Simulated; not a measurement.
**Al36O: single-point calculation**

The run: single-point calculation of Al36O (slab, 37 atoms in the cell). Method and program: DFT, revPBE, plane waves, PAW, PAW set soft_1, no spin polarisation.

The structure derives from a Materials Project entry. Figures and captions count atoms from 1; the log counts them from 0 in places.

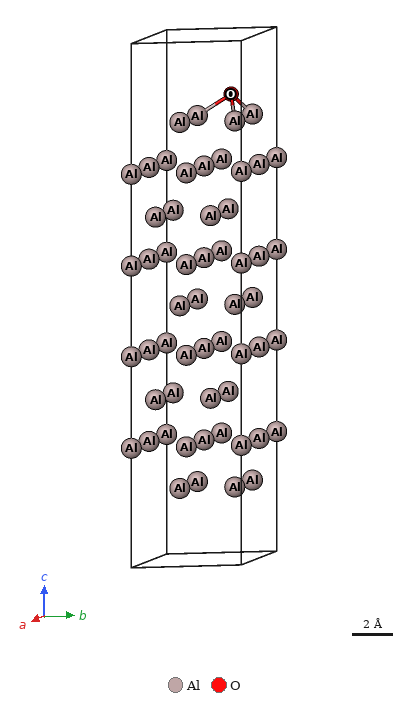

Figure 1. The structure (ball-and-stick view of the cell of the calculation, with the vacuum cut short, seen slightly off an axis).

**Input**
```yaml
crystal:
  lattice:
    - [5.7070863106, 0.0, 0.0]
    - [-2.8535431553, 4.9424817266, 0.0]
    - [0.0, 0.0, 34.2605580927]
  atoms:
    - { symbol: Al, position: [0.1666666667, 0.3333333333, 0.1167523305] }
    - { symbol: Al, position: [0.1666666667, 0.8333333333, 0.1167523305] }
    - { symbol: Al, position: [0.6666666667, 0.3333333333, 0.1167523305] }
    - { symbol: Al, position: [0.6666666667, 0.8333333333, 0.1167523305] }
    - { symbol: Al, position: [0.0, 0.0, 0.1852090274] }
    - { symbol: Al, position: [0.0, 0.5, 0.1852090274] }
    - { symbol: Al, position: [0.5, 0.0, 0.1852090274] }
    - { symbol: Al, position: [0.5, 0.5, 0.1852090274] }
    - { symbol: Al, position: [0.3333333333, 0.1666666667, 0.2536657244] }
    - { symbol: Al, position: [0.3333333333, 0.6666666667, 0.2536657244] }
    - { symbol: Al, position: [0.8333333333, 0.1666666667, 0.2536657244] }
    - { symbol: Al, position: [0.8333333333, 0.6666666667, 0.2536657244] }
    - { symbol: Al, position: [0.0, 0.0, 0.3221224214] }
    - { symbol: Al, position: [0.0, 0.5, 0.3221224214] }
    - { symbol: Al, position: [0.5, 0.0, 0.3221224214] }
    - { symbol: Al, position: [0.5, 0.5, 0.3221224214] }
    - { symbol: Al, position: [0.1666666667, 0.3333333333, 0.3899858423] }
    - { symbol: Al, position: [0.1666666667, 0.8333333333, 0.3899858423] }
    - { symbol: Al, position: [0.6666666667, 0.3333333333, 0.3899858423] }
    - { symbol: Al, position: [0.6666666667, 0.8333333333, 0.3899858423] }
    - { symbol: Al, position: [0.0, 0.0, 0.457816858] }
    - { symbol: Al, position: [0.0, 0.5, 0.457816858] }
    - { symbol: Al, position: [0.5, 0.0, 0.457816858] }
    - { symbol: Al, position: [0.5, 0.5, 0.457816858] }
    - { symbol: Al, position: [0.3333333333, 0.1666666667, 0.5268325045] }
    - { symbol: Al, position: [0.3333333333, 0.6666666667, 0.5268325045] }
    - { symbol: Al, position: [0.8333333333, 0.1666666667, 0.5268325045] }
    - { symbol: Al, position: [0.8333333333, 0.6666666667, 0.5268325045] }
    - { symbol: Al, position: [0.0, 0.0, 0.595090173] }
    - { symbol: Al, position: [0.0, 0.5, 0.595090173] }
    - { symbol: Al, position: [0.5, 0.0, 0.595090173] }
    - { symbol: Al, position: [0.5, 0.5, 0.595090173] }
    - { symbol: Al, position: [0.1666666667, 0.3333333333, 0.6643370499] }
    - { symbol: Al, position: [0.1666666667, 0.8333333333, 0.6643370499] }
    - { symbol: Al, position: [0.6666666667, 0.3333333333, 0.6643370499] }
    - { symbol: Al, position: [0.6666666667, 0.8333333333, 0.6643370499] }
    - { symbol: O, position: [0.25, 0.6666666667, 0.696660632] }
kpoints:
  mp_grid: { grid: [6, 6, 1] }
hamiltonian:
  xc: revpbe
  pseudopotentials: { kind: paw, paw: { folder: soft_1 } }
scf:
  occupations: { method: gaussian, width: 0.1 }
output:
  forces: true
  eigenvalues: true
efield:
  axis: 3
  dipole_correction: true
  ramp_width: 0.04
```

Machine: 4 threads of Intel Xeon (Sapphire Rapids), 32 GiB of memory available, shared host.

Launch command:
```bash
dft run input.yaml --threads 4 --pin off --max-ram 12288MiB --backend cpu --events-out ev --progress --plain --runs-dir out
```

**The program's output**
```
Engine: dft, x86_64-unknown-linux-gnu
Pseudopotentials: kind: paw
Pseudopotential: Al, paw, valence charge 3, recommended cutoff 420 eV (normal), [file]
Pseudopotential: O, paw, valence charge 6, recommended cutoff 420 eV (normal), [file]
Functional definition: revPBE
  parameter kappa = 1.245
  parameter beta = 0.06672455060314922
  exchange = pbe_x(kappa = kappa, mu = beta*pi^2/3)
  correlation = pbe_c(beta = beta)
Crystal: 37 atoms, lattice volume = 966.393 Å³
Basis set: ecut = 420 eV, 18979 PW (Γ), exchange–correlation on 80×80×480 points (8 copies of the dense FFT grid, shifted against one another)
Bands: 94, of which v1, the nominal top of the filled ones, is band 57 counted from 1 (56 counted from 0)
Symmetry: 1 space group operations
Space group: P1 (ITA 1), of the structure as read, at distance tolerance 9.9e-5 Å
k-points: 20 of 36 (time reversal used)
Non-local potential: Al, projectors of the file, l = 0: 2, l = 1: 2, l = 2: 1
Non-local potential: O, projectors of the file, l = 0: 2, l = 1: 2, l = 2: 1
PAW form: soft (Blöchl's): semilocal exchange-correlation on the pseudo side does not see the compensation charge
PAW frozen core: Al, regenerated for the run's functional, and the local potential with it (the file was generated under x = pbe(κ = 0.804, μ = 0.2195149727645171), c = pbe(β = 0.06672455060314922))
PAW frozen core: O, regenerated for the run's functional, and the local potential with it (the file was generated under x = pbe(κ = 0.804, μ = 0.2195149727645171), c = pbe(β = 0.06672455060314922))
PAW one-centre angular grid: Al, 110 points (default); XC on 64 Gauss nodes
PAW one-centre angular grid: O, 110 points (default); XC on 64 Gauss nodes
Initial density: superposition of atomic densities (neutral atoms: chi_scale 0, normalization atom)
Initial wavefunctions: pseudopotential atomic-orbital guess
Functional: x = revpbe(κ = 1.245, μ = 0.2195149727645171), c = pbe(β = 0.06672455060314922)
SCF iter   1: F=—  HF=-19997.852070 eV  |F-HF|=—  |Δ(HF+E_count)|=         —  Δρ=3.37e-2  dr2=4.32e1  ethr=3.10e-3  p=-0.000 e·Å  D=-9.08e-8 V/Å  ΔV_dip=0.00 eV  dr2_dipole=4.23e0  V_vac-E_F(+/−)=6.79/6.79 eV  ⟨swp⟩=8.2  Hψ=10809  notcnv=0  defer=66
efield: sawtooth ramp at fractional position 0.8867 (placed from the atoms, in the widest stretch of the axis that holds none; the zero of the levels goes with the place), width 0.0400; the density the first Hamiltonian is built on has a dipole p = -0.000 e·Å; the dipole correction subtracts the counter field D = -9.08e-8 V/Å, which shifts the + side's vacuum level by +0.00 eV against the − side's; the planar-averaged density in the ramp window peaks in size at 1.8e-7 e/Å³
preconditioner: auto → LDOS  [metal: Δε(μ)=0.014 eV  Ē_g=6.805 eV  σ=0.100 eV  W_gap=0.08  n_scr=110 (ndim 8)  ℏωp=12.6 eV  f_vac=0.304  D(μ)=12.94/eV (n_scr^D=70)  β→1.0]
SCF iter   2: F=—  HF=-19995.420633 eV  |F-HF|=—  |Δ(HF+E_count)|=    2.43e0  Δρ=3.48e-2  dr2=2.12e1  ethr=3.10e-3  p=-0.031 e·Å  D=-5.82e-3 V/Å  ΔV_dip=0.20 eV  dr2_dipole=1.90e0  V_vac-E_F(+/−)=3.14/2.94 eV  ⟨swp⟩=4.0  Hψ=4911  notcnv=0  defer=560
SCF iter   3: F=—  HF=-19993.055821 eV  |F-HF|=—  |Δ(HF+E_count)|=    2.36e0  Δρ=4.55e-3  dr2=3.48e-1  ethr=3.10e-3  p=-0.062 e·Å  D=-1.17e-2 V/Å  ΔV_dip=0.40 eV  dr2_dipole=2.03e-2  V_vac-E_F(+/−)=4.81/4.41 eV  ⟨swp⟩=3.2  Hψ=3961  notcnv=0  defer=560
SCF iter   4: F=—  HF=-19993.000687 eV  |F-HF|=—  |Δ(HF+E_count)|=   5.51e-2  Δρ=7.95e-4  dr2=1.22e-2  ethr=3.06e-4  p=-0.086 e·Å  D=-1.61e-2 V/Å  ΔV_dip=0.55 eV  dr2_dipole=5.48e-3  V_vac-E_F(+/−)=4.61/4.06 eV  ⟨swp⟩=2.1  Hψ=2838  notcnv=0  defer=559
SCF iter   5: F=—  HF=-19993.001617 eV  |F-HF|=—  |Δ(HF+E_count)|=   9.30e-4  Δρ=2.19e-4  dr2=1.33e-3  ethr=1.07e-5  p=-0.085 e·Å  D=-1.59e-2 V/Å  ΔV_dip=0.54 eV  dr2_dipole=5.67e-4  V_vac-E_F(+/−)=4.54/4.00 eV  ⟨swp⟩=2.2  Hψ=2449  notcnv=0  defer=559
SCF iter   6: F=—  HF=-19993.001709 eV  |F-HF|=—  |Δ(HF+E_count)|=   9.21e-5  Δρ=8.06e-5  dr2=1.12e-4  ethr=1.16e-6  p=-0.086 e·Å  D=-1.62e-2 V/Å  ΔV_dip=0.55 eV  dr2_dipole=6.45e-6  V_vac-E_F(+/−)=4.55/3.99 eV  ⟨swp⟩=2.0  Hψ=2467  notcnv=0  defer=559
SCF iter   7: F=—  HF=-19993.001704 eV  |F-HF|=—  |Δ(HF+E_count)|=   5.07e-6  Δρ=1.53e-5  dr2=5.21e-6  ethr=9.80e-8  p=-0.087 e·Å  D=-1.62e-2 V/Å  ΔV_dip=0.56 eV  dr2_dipole=2.37e-6  V_vac-E_F(+/−)=4.54/3.99 eV  ⟨swp⟩=2.1  Hψ=2501  notcnv=0  defer=559
SCF iter   8: F=—  HF=-19993.001782 eV  |F-HF|=—  |Δ(HF+E_count)|=   7.86e-5  Δρ=5.67e-6  dr2=1.18e-6  ethr=4.57e-9  p=-0.087 e·Å  D=-1.63e-2 V/Å  ΔV_dip=0.56 eV  dr2_dipole=1.44e-7  V_vac-E_F(+/−)=4.54/3.98 eV  ⟨swp⟩=3.5  Hψ=3719  notcnv=0  defer=559
SCF iter   9: F=-19993.001782 eV  HF=-19993.001782 eV  |F-HF|=8.67e-9  |Δ(HF+E_count)|=   3.14e-7  Δρ=1.46e-6  dr2=6.30e-8  ethr=8.77e-11  p=-0.087 e·Å  D=-1.63e-2 V/Å  ΔV_dip=0.56 eV  dr2_dipole=5.35e-9  V_vac-E_F(+/−)=4.54/3.98 eV  ⟨swp⟩=27.9  Hψ=17386  notcnv=0
SCF 1 converged in 9 iterations: F = -19993.001782 eV  dr2 = 6.30e-8
  greatest PAW one-centre occupation: 0.874 electrons in one spin orbital (limit 2), on the O atom at site 36 (counted from 0), in its partial waves of l = 0
SCF converged after 9 iterations
Free energy (F): -19993.001782 eV
Harris-Foulkes:  -19993.001782 eV  (|F-HF|=8.67e-9)
Internal energy: -19992.933220 eV  (E = F + TS)
E sigma→0 (E₀):  -19992.967501 eV
Entropy (-TS):   -0.068562 eV (-1.853 meV/atom)
Fermi energy:    3.389030 eV
Dipole field:    D = -0.016361 V/Å  (p = -0.087378 e·Å, saw-weighted, corrected)
Work function:   Φ+ = 4.5435 eV   Φ− = 3.9829 eV
Levels:          The Fermi level and band energies are counted from a zero that moves with the ramp; work functions are not
--- Per-component energies (eV) ---
  E_band       = -135.870501
  E_kinetic    = 966.989395
  E_local      = -30506.309615  (includes V_loc(G=0)·N_el)
  E_nonlocal   = 401.986448
  E_hartree    = 15145.200030
  E_xc         = -1423.102896
  E_vxc        = -1128.414369  (∫ρ·V_xc dr)
  E_paw        = -17133.253800  (= ΣΔE_a)
  E_vpaw       = -160.496434  (= ΣTr[D̂ρ^β])
  E_aug_tail   = 0.000695  (compensation charges beyond the density's cutoff)
  E_efield     = 0.000715  (sawtooth field / dipole correction)
  E_vefield    = -0.022579  (∫n·V_field dr)
  E_ewald      = 12556.088278
  E_core_change = -0.532470  (= ΣΔE_core)
  E_smearing   = -0.068562  (= −TS)
  E_closure    = -0.000000  (closes the sum)
  Σ components = -19993.001782   (vs F -19993.001782, Δ=0.00e0)
--- Forces (eV/Å), atoms counted from 1 ---
  atom   1  Al    -0.00201827    -0.00892505    -0.06378783
  atom   2  Al    -0.00427703     0.00184602    -0.06030200
  atom   3  Al     0.00028808    -0.00077778    -0.05896594
  atom   4  Al     0.00769458     0.00675622    -0.06387578
  atom   5  Al     0.00001269    -0.00087056     0.06498744
  atom   6  Al    -0.00466934     0.00013640     0.05806747
  atom   7  Al    -0.00542055     0.00351997     0.06501143
  atom   8  Al     0.00297794    -0.00581579     0.07223556
  atom   9  Al    -0.00261779    -0.00299243    -0.03235990
  atom  10  Al     0.00179161     0.00141819    -0.03165295
  atom  11  Al     0.00346314    -0.00337216    -0.02918284
  atom  12  Al     0.00015671     0.00532958    -0.03224239
  atom  13  Al    -0.00513704    -0.00043242    -0.01628317
  atom  14  Al     0.00339521     0.00133379    -0.00301959
  atom  15  Al     0.00412130    -0.00109132    -0.00976983
  atom  16  Al     0.00136039     0.00230180    -0.01286939
  atom  17  Al    -0.01472336     0.04128533    -0.00911338
  atom  18  Al     0.03768779    -0.03310342     0.00411936
  atom  19  Al     0.01852855    -0.00012973    -0.03227092
  atom  20  Al    -0.03649494    -0.01541504    -0.01833528
  atom  21  Al     0.01706060     0.00373515     0.04400059
  atom  22  Al     0.03131016     0.01904374     0.02004868
  atom  23  Al     0.00405039    -0.03626388     0.02845774
  atom  24  Al    -0.03479148     0.02608627     0.03055439
  atom  25  Al     0.01590446    -0.01038538     0.00732597
  atom  26  Al    -0.02407606     0.00300489     0.04614676
  atom  27  Al    -0.04091182     0.04387545     0.00087561
  atom  28  Al     0.03320284    -0.03013439     0.01169219
  atom  29  Al     0.01170434    -0.02230716    -0.10425300
  atom  30  Al    -0.04501598    -0.01073773     0.12267213
  atom  31  Al    -0.04760341    -0.04565347     0.13420755
  atom  32  Al    -0.08113831     0.01313246     0.09589126
  atom  33  Al    -0.25161158     0.44205630     0.78782670
  atom  34  Al    -1.79898622     1.51135690    -1.27200438
  atom  35  Al    -0.36625082    -0.05118360    -0.32969055
  atom  36  Al    -0.11037227     0.07795864     0.35984394
  atom  37  O      2.68145756    -1.92460907     0.22597130
  max |Σ_I F_I| component: 5.21e-5 eV/Å
--- Band table (eV; the first three rows and the last of 20) ---
  k-point 0: bands = ["-15.7261", "-7.6363", "-7.3789", "-7.0047", "-6.4508", "-5.7690", "-4.9693", "-4.0033", "-2.9415", "-2.4715", "-2.1042", "-1.7819", "-1.7589", "-1.7443", "-1.7167", "-1.6860", "-1.6764", "-1.6684", "-1.6118", "-1.5018", "-1.4950", "-1.4589", "-1.4362", "-1.4187", "-1.3311", "-1.1503", "-1.1470", "-1.1321", "-1.0580", "-1.0416", "-0.9391", "-0.6980", "-0.6776", "-0.6383", "-0.5269", "-0.4852", "-0.4355", "-0.4105", "-0.1346", "-0.0582", "0.2235", "0.3680", "0.4325", "0.5153", "0.7775", "0.8035", "0.8910", "0.9242", "1.0305", "1.0651", "1.2527", "1.4811", "1.5501", "1.9472", "2.2712", "2.2850", "2.3450", "2.4423", "2.8275", "2.8802", "2.9033", "3.1665", "3.1745", "3.4425", "3.9477", "3.9939", "4.0772", "4.0959", "4.4083", "4.4843", "4.6611", "4.9797", "5.1301", "5.1923", "5.4498", "5.5433", "5.5894", "5.9955", "6.4630", "6.5187", "6.5927", "6.6852", "6.8603", "6.9147", "7.2858", "7.5401", "7.7333", "7.7545", "7.8483", "8.0568", "8.1419", "8.2729", "8.7155", "8.9614"]
  k-point 1: bands = ["-15.7248", "-7.4685", "-7.2119", "-6.8390", "-6.2870", "-5.6088", "-4.8137", "-3.8579", "-3.5029", "-3.2809", "-2.9889", "-2.8033", "-2.5993", "-2.5375", "-2.5129", "-2.4197", "-2.2943", "-2.1868", "-2.0743", "-1.9284", "-1.7807", "-1.5915", "-1.5041", "-1.4317", "-1.2438", "-1.1020", "-0.8715", "-0.6641", "-0.6018", "-0.5846", "-0.4951", "-0.3895", "-0.3744", "-0.3266", "-0.0819", "-0.0600", "-0.0137", "0.2496", "0.2877", "0.3766", "0.6097", "0.6755", "0.7423", "1.0397", "1.0647", "1.0874", "1.1011", "1.2734", "1.3113", "1.4455", "1.5580", "1.7195", "1.8944", "2.2112", "2.4761", "2.5056", "2.5912", "2.7883", "2.9931", "3.0368", "3.2293", "3.3934", "3.5197", "3.7759", "3.9157", "4.0200", "4.0957", "4.2405", "4.6052", "4.6617", "4.9432", "5.1869", "5.2804", "5.4611", "5.5966", "5.8487", "5.9334", "6.0920", "6.3419", "6.4799", "6.5926", "6.8209", "6.9171", "6.9614", "7.0489", "7.1629", "7.4574", "7.5193", "7.5366", "7.6124", "7.6676", "7.7288", "7.8139", "7.8726"]
  k-point 2: bands = ["-15.7224", "-6.9662", "-6.7120", "-6.3433", "-5.7980", "-5.1336", "-4.9744", "-4.7323", "-4.4057", "-4.3262", "-3.8670", "-3.4328", "-3.2225", "-3.0269", "-3.0106", "-2.8508", "-2.7737", "-2.6233", "-2.5484", "-2.4264", "-2.3158", "-2.1781", "-1.9433", "-1.7891", "-1.6291", "-1.3648", "-1.2629", "-1.0086", "-0.8697", "-0.7220", "-0.3882", "-0.2227", "0.0407", "0.1718", "0.5501", "0.5821", "0.8019", "0.8269", "0.8948", "1.0725", "1.2000", "1.5190", "1.5305", "1.5839", "1.7232", "1.7695", "1.9898", "2.0375", "2.1754", "2.4157", "2.6503", "2.7973", "2.9816", "3.0236", "3.1318", "3.1552", "3.2689", "3.4929", "3.5987", "3.7830", "3.9474", "3.9921", "4.1484", "4.3198", "4.3803", "4.5243", "4.5829", "4.6039", "4.6586", "4.7241", "4.9491", "5.0308", "5.1138", "5.2379", "5.4177", "5.5364", "5.6307", "5.7524", "5.7677", "5.9451", "6.0442", "6.1543", "6.2623", "6.4727", "6.5131", "6.7292", "6.9365", "7.0218", "7.0621", "7.1669", "7.2542", "7.3379", "7.4246", "7.5731"]
  k-point 19: bands = ["-15.7210", "-6.1377", "-6.1287", "-5.8941", "-5.8735", "-5.5434", "-5.5014", "-5.0241", "-4.9516", "-4.4000", "-4.2756", "-3.6556", "-3.4869", "-3.1850", "-3.1727", "-2.9913", "-2.9321", "-2.7922", "-2.6963", "-2.5880", "-2.5400", "-2.2889", "-2.0835", "-1.9309", "-1.7467", "-1.5446", "-1.4743", "-1.1477", "-1.0311", "-0.8241", "-0.3881", "-0.3129", "-0.0774", "0.0181", "0.5639", "0.5746", "0.9708", "1.0093", "1.5045", "1.5702", "2.0704", "2.1962", "2.3308", "2.4399", "2.5976", "2.6049", "2.8017", "2.8258", "2.8914", "2.9007", "3.0223", "3.0555", "3.1238", "3.1498", "3.2596", "3.2670", "3.2876", "3.4875", "3.7124", "3.7824", "3.8206", "3.8986", "4.0397", "4.0549", "4.2257", "4.6691", "4.8367", "4.8806", "5.0233", "5.0972", "5.1099", "5.2716", "5.3453", "5.3962", "5.4779", "5.6085", "5.6160", "5.7764", "5.8027", "5.8673", "6.0618", "6.1839", "6.2541", "6.3041", "6.3552", "6.4235", "6.4927", "6.6405", "6.8276", "7.0097", "7.0875", "7.1374", "7.1691", "7.2173"]
```

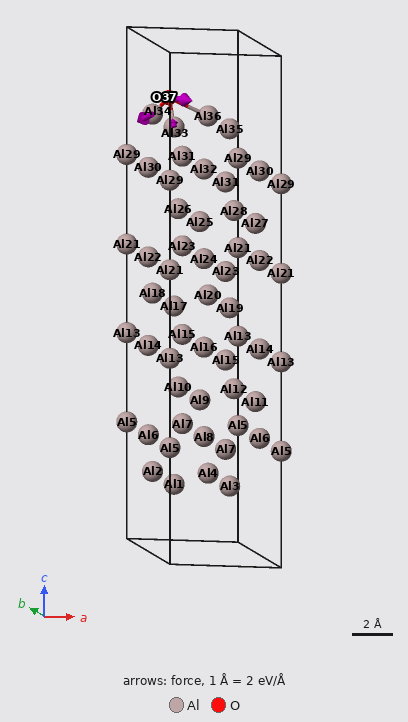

Figure 2. Forces on the atoms as pink arrows (ball-and-stick view of the cell of the calculation, with the vacuum cut short, seen slightly off an axis; atoms are numbered from 1 in the order of the input); the smallest are left out. The largest act on O37 (3.31 eV/Å); Al34 (2.67 eV/Å). The geometry is not a stationary point of this energy.

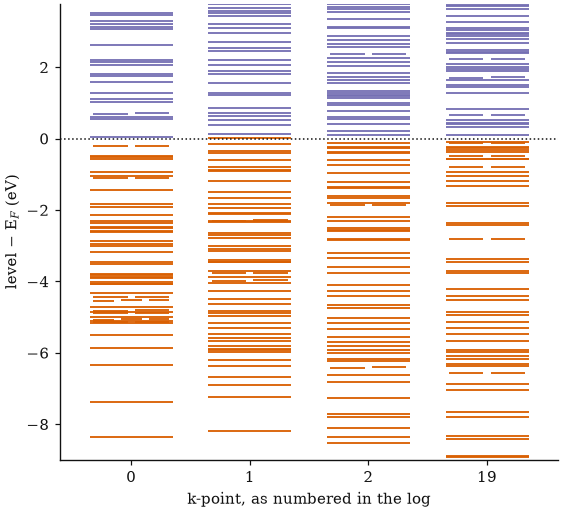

Figure 3. Kohn–Sham levels near the Fermi level (dotted) at the few k-points that the log prints; levels within 0.02 eV of each other stand side by side. The system is metallic on the full mesh.

**Key numbers**

| quantity | value |
| --- | --- |
| outcome | converged |
| electrons treated | 114 |
| free energy | −19993.0018 eV |
| Fermi energy | 3.389 eV |
| gap on the k-point mesh | none (metallic) |
| largest force (length of the vector) | 3.308 eV/Å |
| wall time | 32 s (CPU time 2 min) |
| peak memory | 2.7 GiB |

**Notes**

Settings chosen away from the usual ones: hamiltonian.xc set to revpbe (from pbe); basis.ecutwfc removed.
